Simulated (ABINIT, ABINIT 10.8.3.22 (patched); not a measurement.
# K2S (Fm-3m): one start, several treatments of the self-energy

How much does the gap of K2S (Fm-3m) depend on the approximation to the self-energy?

Calculated with ABINIT 10.8.3.22 (patched build); LDA and many-body steps on it, plane waves.

### 1. Starting point

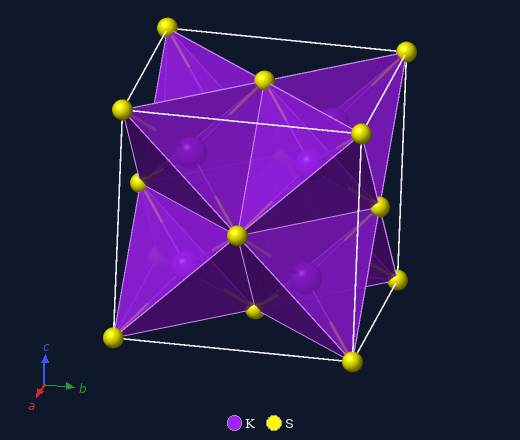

The starting structure, seen slightly off an axis (potassium purple, sulfur yellow). This picture shows the conventional cell, with its axes. Some periodic images of atoms are drawn too.

The cell and positions come from the Crystallography Open Database and are kept as given unless a step says otherwise.

### 2. Empty states on the mesh, 2×2×2 mesh, 96 bands

This step: ABINIT 10.8.3.22 (patched build); DFT, LDA, plane waves, norm-conserving pseudopotentials.

The sums over transitions need many empty states on a uniform mesh; this step solves for them.

The input, run.abi:

```
acell 3*1.0 Angstrom
rprim 
  -0.000000000000 3.695500000000 3.695500000000
  3.695500000000 -0.000000000000 3.695500000000
  3.695500000000 3.695500000000 -0.000000000000
ntypat 2
znucl 19 16
natom 3
typat 1 1 2
xred 
  0.250000000000 0.250000000000 0.250000000000
  0.750000000000 0.750000000000 0.750000000000
  0.000000000000 0.000000000000 0.000000000000
pp_dirpath "pseudos"
pseudos "K.upf, S.upf"
ecut 32
ngkpt 2 2 2
nshiftk 1
shiftk 0 0 0
kptopt 1
chksymbreak 0
iscf -2
irdden 1
istwfk *1
nband 96
nbdbuf 8
tolwfr 1e-09
nstep 60
prtvol 0
indata_prefix "in"
outdata_prefix "out"
tmpdata_prefix "tmp"
```

Command:

```sh
> abinit run.abi > log
```

Numbers of over 12 decimals in the logs are rounded to 6 here.

Log:

```text
.Version 10.8.3.22 of ABINIT. v10.8.2 released Aug 2026.

 Symmetries : space group Fm -3 m (#225); Bravais cF (face-center cubic)
[... echo of the input left out ...]
== DATASET  1 ==================================================================
-   mpi_nproc: 1, omp_nthreads: -1 (-1 if OMP is not activated)

--- !DatasetInfo
iteration_state: {dtset: 1, }
dimensions: {natom: 3, nkpt: 3, mband: 96, nsppol: 1, nspinor: 1, nspden: 1, mpw: 5961, }
cutoff_energies: {ecut:  32.0, pawecutdg:  -1.0, }
[...]
1.54622    1.55772    1.55772    1.55772    1.58448    1.68815    1.68815    1.68815
   1.70067    1.70067    1.70067    1.70078    1.70078    1.70078    1.70657    1.77691
 prteigrs : prtvol=0 or 1, do not print more k-points.

== END DATASET(S) ==============================================================
================================================================================

 -outvars: echo values of variables after computation  --------
            nband          96
             nkpt           3
          spgroup         225
 [... the other variables as echoed above ...]

 Calculation completed.
```

Elapsed: 43 s, on 1 MPI rank of Arm Neoverse V2, shared host; peak memory 0.1 GiB.

This step gave:

```yaml
gap: 2.119 eV
k_of_the_valence_top: 0.5, 0.5, 0
k_of_the_conduction_bottom: 0, 0, 0
least_direct_gap: 2.332 eV
k_points_computed: 3
lowest_point_of_the_top_converged_band_above_the_valence_top: 41.30 eV
```

On this mesh the gap is 2.119 eV.

The density comes from a self-consistent run that is not shown.

### 3. Screening, 2×2×2 mesh, 88 bands, screening to 122.5 eV

The RPA dielectric matrix is built and inverted for each q.

This step: RPA screening on LDA, plane waves, norm-conserving pseudopotentials.

run.abi, as its differences from that of step 2:

```diff
@@ -21,10 +21,11 @@
 chksymbreak 0
-iscf -2
-irdden 1
 istwfk *1
-nband 96
-nbdbuf 8
-tolwfr 1e-09
-nstep 60
-prtvol 0
+occopt 1
+irdwfk 1
+optdriver 3
+nband 88
+ecuteps 4.5
+inclvkb 2
+awtr 1
+symchi 1
 indata_prefix "in"
```

Command:

```sh
> abinit run.abi > log
```

Log:

```text
.Version 10.8.3.22 of ABINIT. v10.8.2 released Aug 2026.

 Symmetries : space group Fm -3 m (#225); Bravais cF (face-center cubic)
[... echo of the input left out ...]
== DATASET  1 ==================================================================
-   mpi_nproc: 1, omp_nthreads: -1 (-1 if OMP is not activated)

--- !DatasetInfo
iteration_state: {dtset: 1, }
dimensions: {natom: 3, nkpt: 3, mband: 88, nsppol: 1, nspinor: 1, nspden: 1, mpw: 5961, }
cutoff_energies: {ecut:  32.0, pawecutdg:  -1.0, }
electrons: {nelect:   2.40000000E+01, charge:   0.00000000E+00, occopt:   1.00000000E+00, tsmear:   1.00000000E-02, }

 SCREENING: Calculation of the susceptibility and dielectric matrices

 Based on a program developped by R.W. Godby, V. Olevano, G. Onida, and L. Reining.
 Incorporated in ABINIT by V. Olevano, G.-M. Rignanese, and M. Torrent.
.Using double precision arithmetic ; gwpc =  8

[... cell and pseudopotentials left out ...]
--------------------------------------------------------------------------------

 ==== K-mesh for the wavefunctions ====
 Number of points in the irreducible wedge :     3
[... list of points left out ...]
 Together with 48 symmetry operations and time-reversal symmetry
 yields     8 points in the full Brillouin Zone.

 ==== Q-mesh for the screening function ====
 Number of points in the irreducible wedge :     3
[... list of points left out ...]
 Together with 48 symmetry operations and time-reversal symmetry
 yields     8 points in the full Brillouin Zone.

 setmesh: FFT mesh size selected  =    36x   36x   36
          total number of points  =        46656

 vcoul_init : cutoff-mode = AUXILIARY_FUNCTION
 q-points for optical limit:   1
     1)      0.000010    0.000020    0.000030

- screening: taking advantage of time-reversal symmetry
- Maximum band index for partially occupied states nbvw = 12
- Remaining bands to be divided among processors   nbcw = 76
- Number of bands treated by each node ~76

 Number of electrons calculated from density =   24.0000; Expected =   24.0000
 average of density, n =  0.035234
 r_s =    1.8923
 omega_plasma =   18.1067 [eV]

 calculating chi0 at frequencies [eV] :
  1    0.000000E+00    0.000000E+00
  2    0.000000E+00    1.810665E+01

--------------------------------------------------------------------------------
  q-point number  1        q = ( 0.000000, 0.000000, 0.000000) [r.l.u.]
--------------------------------------------------------------------------------
[... chi0 elements left out ...]
 For q-point:  0.000010 0.000020 0.000030
  dielectric constant =   3.8567
  dielectric constant without local fields =   4.6950

  Average fulfillment of the sum rule on Im[epsilon] for q-point    1 :     59.15  [%]
[... wings left out ...]
  q-point number  2        q = ( 0.500000, 0.000000, 0.000000) [r.l.u.]
--------------------------------------------------------------------------------
[... chi0 elements left out ...]
  Average fulfillment of the sum rule on Im[epsilon] for q-point    2 :     65.67  [%]

 [... 1 further q-points ...]
```

Wall time 14 s (1 MPI rank); peak memory 0.31 GiB.

Numbers from this step:

- ε∞ with local fields, on this mesh, along the program's q direction: 3.857
- the same without local fields: 4.695
- plasma frequency: 18.11 eV
- plane waves in the screening matrix: 331

Local fields lower ε∞ by 18 %. On a Γ-centred mesh this coarse the value itself is usually too large, while a short band sum pulls it down.

### 4. G0W0, Godby-Needs plasmon pole

The self-energy is evaluated for the states that the input lists, and the levels follow from it, in one-shot runs by the linearised quasiparticle equation.

This step: G0W0 on LDA, plane waves, norm-conserving pseudopotentials.

run.abi, as its differences from that of step 3:

```diff
@@ -24,8 +24,17 @@
 irdwfk 1
-optdriver 3
+optdriver 4
 nband 88
+gwcalctyp 0
+ecutsigx 32
+symsigma 1
+nkptgw 2
+kptgw 
+  0.5000000000 0.5000000000 0.0000000000
+  0.0000000000 0.0000000000 0.0000000000
+bdgw 
+  11 14
+  10 15
 ecuteps 4.5
-inclvkb 2
-awtr 1
-symchi 1
+irdscr 1
+ppmodel 1
 indata_prefix "in"
```

Command:

```sh
> abinit run.abi > log
```

Log:

```text
.Version 10.8.3.22 of ABINIT. v10.8.2 released Aug 2026.

 Symmetries : space group Fm -3 m (#225); Bravais cF (face-center cubic)
[... echo of the input left out ...]
== DATASET  1 ==================================================================
-   mpi_nproc: 1, omp_nthreads: -1 (-1 if OMP is not activated)

--- !DatasetInfo
iteration_state: {dtset: 1, }
dimensions: {natom: 3, nkpt: 3, mband: 88, nsppol: 1, nspinor: 1, nspden: 1, mpw: 5961, }
cutoff_energies: {ecut:  32.0, pawecutdg:  -1.0, }
electrons: {nelect:   2.40000000E+01, charge:   0.00000000E+00, occopt:   1.00000000E+00, tsmear:   1.00000000E-02, }

 SIGMA: Calculation of the GW corrections

 Based on a program developped by R.W. Godby, V. Olevano, G. Onida, and L. Reining.
 Incorporated in ABINIT by V. Olevano, G.-M. Rignanese, and M. Torrent.
.Using double precision arithmetic ; gwpc =  8

[... cell and pseudopotentials left out ...]
--------------------------------------------------------------------------------

 ==== K-mesh for the wavefunctions ====
 Number of points in the irreducible wedge :     3
[... list of points left out ...]
 Together with 48 symmetry operations and time-reversal symmetry
 yields     8 points in the full Brillouin Zone.

 ==== Q-mesh for screening function ====
 Number of points in the irreducible wedge :     3
[... list of points left out ...]
 Together with 48 symmetry operations and time-reversal symmetry
 yields     8 points in the full Brillouin Zone.

 vcoul_init : cutoff-mode = AUXILIARY_FUNCTION
 q-points for optical limit:   1
     1)      0.000010    0.000020    0.000030
 setmesh: FFT mesh size selected  =    54x   54x   54
          total number of points  =       157464

 Number of electrons calculated from density =   24.0000; Expected =   24.0000
 average of density, n =  0.035234
 r_s =    1.8923
 omega_plasma =   18.1067 [eV]

 === KS Band Gaps ===
  >>>> For spin  1
   Minimum direct gap =   2.3320 [eV], located at k-point      :   0.0000  0.0000  0.0000
   Fundamental gap    =   2.1188 [eV], Top of valence bands at :   0.5000  0.5000  0.0000
                                       Bottom of conduction at :   0.0000  0.0000  0.0000
 SIGMA fundamental parameters:
 PLASMON POLE MODEL  1
 number of plane-waves for SigmaX                 5961
 number of plane-waves for SigmaC and W            331
 number of plane-waves for wavefunctions          5961
 number of bands                                    88
 number of independent spin polarizations            1
 number of spinorial components                      1
 number of k-points in IBZ                           3
 number of q-points in IBZ                           3
 number of symmetry operations                      48
 number of k-points in BZ                            8
 number of q-points in BZ                            8
 number of frequencies for dSigma/dE                 9
 frequency step for dSigma/dE [eV]                0.25
 number of omega for Sigma on real axis              0
 max omega for Sigma on real axis  [eV]           0.00
 zcut for avoiding poles [eV]                     0.10

 EPSILON^-1 parameters (SCR file):
 dimension of the eps^-1 matrix on file            331
 dimension of the eps^-1 matrix used               331
 number of plane-waves for wavefunctions          5961
 number of bands                                    88
 number of q-points in IBZ                           3
 number of frequencies                               2
 number of real frequencies                          1
 number of imag frequencies                          1

 matrix elements of self-energy operator (all in [eV])

 Perturbative Calculation

--- !SelfEnergy_ee
iteration_state: {dtset: 1, }
kpoint     : [   0.500,    0.500,    0.000, ]
spin       : 1
KS_gap     :    3.294
QP_gap     :    4.924
Delta_QP_KS:    1.631
data: !SigmaeeData |
     Band     E0 <VxcDFT>   SigX SigC(E0)      Z dSigC/dE  Sig(E)    E-E0       E
       11   1.407 -12.001 -14.975   1.994   0.779  -0.284 -12.764  -0.763   0.644
       12   1.407 -12.001 -14.975   1.994   0.779  -0.284 -12.764  -0.763   0.644
       13   4.701  -6.412  -2.539  -2.838   0.838  -0.193  -5.545   0.868   5.568
       14   6.467  -8.851  -3.812  -3.063   0.829  -0.206  -7.213   1.638   8.105

--- !SelfEnergy_ee
iteration_state: {dtset: 1, }
kpoint     : [   0.000,    0.000,    0.000, ]
spin       : 1
KS_gap     :    2.332
QP_gap     :    3.954
Delta_QP_KS:    1.622
data: !SigmaeeData |
     Band     E0 <VxcDFT>   SigX SigC(E0)      Z dSigC/dE  Sig(E)    E-E0       E
       10   1.194 -11.601 -14.502   1.976   0.779  -0.283 -12.322  -0.722   0.472
       11   1.194 -11.601 -14.502   1.976   0.779  -0.283 -12.322  -0.722   0.472
       12   1.194 -11.601 -14.502   1.976   0.779  -0.283 -12.322  -0.722   0.472
       13   3.526  -6.862  -2.900  -2.883   0.834  -0.199  -5.962   0.901   4.427
       14   6.681  -9.293  -4.021  -3.028   0.828  -0.207  -7.434   1.859   8.540
       15   6.681  -9.293  -4.021  -3.028   0.828  -0.207  -7.434   1.859   8.540

== END DATASET(S) ==============================================================
================================================================================

 -outvars: echo values of variables after computation  --------
           etotal      0.0000000000E+00
            nband          88
             nkpt           3
          spgroup         225
 [... the other variables as echoed above ...]

 Calculation completed.
```

The job ended after 16 s (1 MPI rank; peak memory 0.34 GiB).

This step gave:

```yaml
g0w0_gap_on_the_points_computed: 3.783 eV
starting_gap_on_the_mesh: 2.119 eV
k_of_the_valence_top: 0.5, 0.5, 0
k_of_the_conduction_bottom: 0, 0, 0
z_at_the_valence_top: 0.779
z_at_the_conduction_bottom: 0.834
least_direct_g0w0_gap_on_the_computed_points: 3.955 eV
```

The gap on the mesh goes from 2.12 eV to 3.78 eV, a correction of +1.66 eV.

### 5. G0W0, Hybertsen-Louie plasmon pole

run.abi, as its differences from that of step 4:

```diff
@@ -38,3 +38,3 @@
 irdscr 1
-ppmodel 1
+ppmodel 2
 indata_prefix "in"
```

Command:

```sh
> abinit run.abi > log
```

Log:

```text
.Version 10.8.3.22 of ABINIT. v10.8.2 released Aug 2026.

 Symmetries : space group Fm -3 m (#225); Bravais cF (face-center cubic)
[... echo of the input left out ...]
== DATASET  1 ==================================================================
-   mpi_nproc: 1, omp_nthreads: -1 (-1 if OMP is not activated)

--- !DatasetInfo
iteration_state: {dtset: 1, }
dimensions: {natom: 3, nkpt: 3, mband: 88, nsppol: 1, nspinor: 1, nspden: 1, mpw: 5961, }
cutoff_energies: {ecut:  32.0, pawecutdg:  -1.0, }
electrons: {nelect:   2.40000000E+01, charge:   0.00000000E+00, occopt:   1.00000000E+00, tsmear:   1.00000000E-02, }

 SIGMA: Calculation of the GW corrections

 Based on a program developped by R.W. Godby, V. Olevano, G. Onida, and L. Reining.
 Incorporated in ABINIT by V. Olevano, G.-M. Rignanese, and M. Torrent.
.Using double precision arithmetic ; gwpc =  8

[... cell and pseudopotentials left out ...]
--------------------------------------------------------------------------------

 ==== K-mesh for the wavefunctions ====
 Number of points in the irreducible wedge :     3
[... list of points left out ...]
 Together with 48 symmetry operations and time-reversal symmetry
 yields     8 points in the full Brillouin Zone.

 ==== Q-mesh for screening function ====
 Number of points in the irreducible wedge :     3
[... list of points left out ...]
 Together with 48 symmetry operations and time-reversal symmetry
 yields     8 points in the full Brillouin Zone.

 vcoul_init : cutoff-mode = AUXILIARY_FUNCTION
 q-points for optical limit:   1
     1)      0.000010    0.000020    0.000030
 setmesh: FFT mesh size selected  =    54x   54x   54
          total number of points  =       157464

 Number of electrons calculated from density =   24.0000; Expected =   24.0000
[...]
number of omega for Sigma on real axis              0
 max omega for Sigma on real axis  [eV]           0.00
 zcut for avoiding poles [eV]                     0.10

 EPSILON^-1 parameters (SCR file):
 dimension of the eps^-1 matrix on file            331
 dimension of the eps^-1 matrix used               331
 number of plane-waves for wavefunctions          5961
 number of bands                                    88
 number of q-points in IBZ                           3
 number of frequencies                               2
 number of real frequencies                          1
 number of imag frequencies                          1

 matrix elements of self-energy operator (all in [eV])

 Perturbative Calculation

--- !SelfEnergy_ee
iteration_state: {dtset: 1, }
kpoint     : [   0.500,    0.500,    0.000, ]
spin       : 1
KS_gap     :    3.294
QP_gap     :    5.113
Delta_QP_KS:    1.820
data: !SigmaeeData |
     Band     E0 <VxcDFT>   SigX SigC(E0)      Z dSigC/dE  Sig(E)    E-E0       E
       11   1.407 -12.001 -14.975   1.735   0.835  -0.198 -13.035  -1.034   0.373
       12   1.407 -12.001 -14.975   1.735   0.835  -0.198 -13.035  -1.034   0.373
       13   4.701  -6.412  -2.539  -2.982   0.881  -0.135  -5.627   0.786   5.486
[...]
--- !SelfEnergy_ee
iteration_state: {dtset: 1, }
kpoint     : [   0.000,    0.000,    0.000, ]
spin       : 1
KS_gap     :    2.332
QP_gap     :    4.105
Delta_QP_KS:    1.773
data: !SigmaeeData |
     Band     E0 <VxcDFT>   SigX SigC(E0)      Z dSigC/dE  Sig(E)    E-E0       E
[...]
14   6.681  -9.293  -4.021  -3.201   0.872  -0.147  -7.487   1.805   8.486
       15   6.681  -9.293  -4.021  -3.201   0.872  -0.147  -7.487   1.805   8.486

== END DATASET(S) ==============================================================
================================================================================

 -outvars: echo values of variables after computation  --------
           etotal      0.0000000000E+00
            nband          88
             nkpt           3
          spgroup         225
 [... the other variables as echoed above ...]

 Calculation completed.
```

Run time: 15 s. Hardware: 1 MPI rank; peak memory 0.34 GiB.

This step gave:

```yaml
g0w0_gap_on_the_points_computed: 3.92 eV
starting_gap_on_the_mesh: 2.119 eV
k_of_the_valence_top: 0.5, 0.5, 0
k_of_the_conduction_bottom: 0, 0, 0
z_at_the_valence_top: 0.835
z_at_the_conduction_bottom: 0.877
least_direct_g0w0_gap_on_the_computed_points: 4.105 eV
```

Against G0W0 in ABINIT (2×2×2 mesh, 88 bands, screening to 122.5 eV, Godby-Needs plasmon pole), the gap moves by +0.137 eV.

### 6. G0W0, von der Linden-Horsch plasmon pole

run.abi, as its differences from that of step 5:

```diff
@@ -38,3 +38,3 @@
 irdscr 1
-ppmodel 2
+ppmodel 3
 indata_prefix "in"
```

Command:

```sh
> abinit run.abi > log
```

Log:

```text
.Version 10.8.3.22 of ABINIT. v10.8.2 released Aug 2026.

 Symmetries : space group Fm -3 m (#225); Bravais cF (face-center cubic)
[... echo of the input left out ...]
== DATASET  1 ==================================================================
-   mpi_nproc: 1, omp_nthreads: -1 (-1 if OMP is not activated)

--- !DatasetInfo
iteration_state: {dtset: 1, }
dimensions: {natom: 3, nkpt: 3, mband: 88, nsppol: 1, nspinor: 1, nspden: 1, mpw: 5961, }
cutoff_energies: {ecut:  32.0, pawecutdg:  -1.0, }
[...]
Band     E0 <VxcDFT>   SigX SigC(E0)      Z dSigC/dE  Sig(E)    E-E0       E
[...]
14   6.681  -9.293  -4.021  -3.281   0.887  -0.127  -7.526   1.767   8.448
       15   6.681  -9.293  -4.021  -3.281   0.887  -0.127  -7.526   1.767   8.448

== END DATASET(S) ==============================================================
================================================================================

 -outvars: echo values of variables after computation  --------
           etotal      0.0000000000E+00
            nband          88
             nkpt           3
          spgroup         225
 [... the other variables as echoed above ...]

 Calculation completed.
```

Wall time 7.4 s (1 MPI rank); peak memory 0.33 GiB.

This step gave:

```yaml
g0w0_gap_on_the_points_computed: 3.917 eV
starting_gap_on_the_mesh: 2.119 eV
k_of_the_valence_top: 0.5, 0.5, 0
k_of_the_conduction_bottom: 0, 0, 0
least_direct_g0w0_gap_on_the_computed_points: 4.104 eV
```

Against G0W0 in ABINIT (2×2×2 mesh, 88 bands, screening to 122.5 eV, Godby-Needs plasmon pole), the gap moves by +0.134 eV.

### 7. G0W0, Engel-Farid plasmon pole

run.abi, as its differences from that of step 6:

```diff
@@ -38,3 +38,3 @@
 irdscr 1
-ppmodel 3
+ppmodel 4
 indata_prefix "in"
```

Command:

```sh
> abinit run.abi > log
```

Log:

```text
.Version 10.8.3.22 of ABINIT. v10.8.2 released Aug 2026.

 Symmetries : space group Fm -3 m (#225); Bravais cF (face-center cubic)
[... echo of the input left out ...]
== DATASET  1 ==================================================================
-   mpi_nproc: 1, omp_nthreads: -1 (-1 if OMP is not activated)

--- !DatasetInfo
iteration_state: {dtset: 1, }
dimensions: {natom: 3, nkpt: 3, mband: 88, nsppol: 1, nspinor: 1, nspden: 1, mpw: 5961, }
cutoff_energies: {ecut:  32.0, pawecutdg:  -1.0, }
[...]
Band     E0 <VxcDFT>   SigX SigC(E0)      Z dSigC/dE  Sig(E)    E-E0       E
[...]
14   6.681  -9.293  -4.021  -3.093   0.838  -0.194  -7.467   1.826   8.507
       15   6.681  -9.293  -4.021  -3.093   0.838  -0.194  -7.467   1.826   8.507

== END DATASET(S) ==============================================================
================================================================================

 -outvars: echo values of variables after computation  --------
           etotal      0.0000000000E+00
            nband          88
             nkpt           3
          spgroup         225
 [... the other variables as echoed above ...]

 Calculation completed.
```

It took 7.3 s on 1 MPI rank; peak memory 0.33 GiB.

Numbers from this step:

```yaml
g0w0_gap_on_the_points_computed: 3.822 eV
starting_gap_on_the_mesh: 2.119 eV
k_of_the_valence_top: 0.5, 0.5, 0
k_of_the_conduction_bottom: 0, 0, 0
least_direct_g0w0_gap_on_the_computed_points: 3.995 eV
```

Against G0W0 in ABINIT (2×2×2 mesh, 88 bands, screening to 122.5 eV, Godby-Needs plasmon pole), the gap moves by +0.039 eV.

[end of part 1 of 2]

[Paths, hosts, dates, memory and timing lines, banners, echoed tables and standing remarks are left out of the program output.]

[Logs are printed without paths, hosts, clocks, repeated set-up lines and the standing remarks that a program may print on its own settings, such as how far it seeks lower states.]

[Runs of the session that timed out or met a known fault of the program may be left out.]

[Hosts, paths, dates, database ids (printed as entryN), source tags and the programs' standing remarks are cut or masked in the printed files.]

[G0W0 gaps are taken among the corrected bands and points alone; a level outside them can change the order at an edge.]

[Where the unnamed code stands beside ABINIT at settings called matched, ABINIT's density can come from a denser mesh and the files from another edition; pairs whose starting gaps differed by over 0.03 eV were left out, so agreement reads better than it is.]
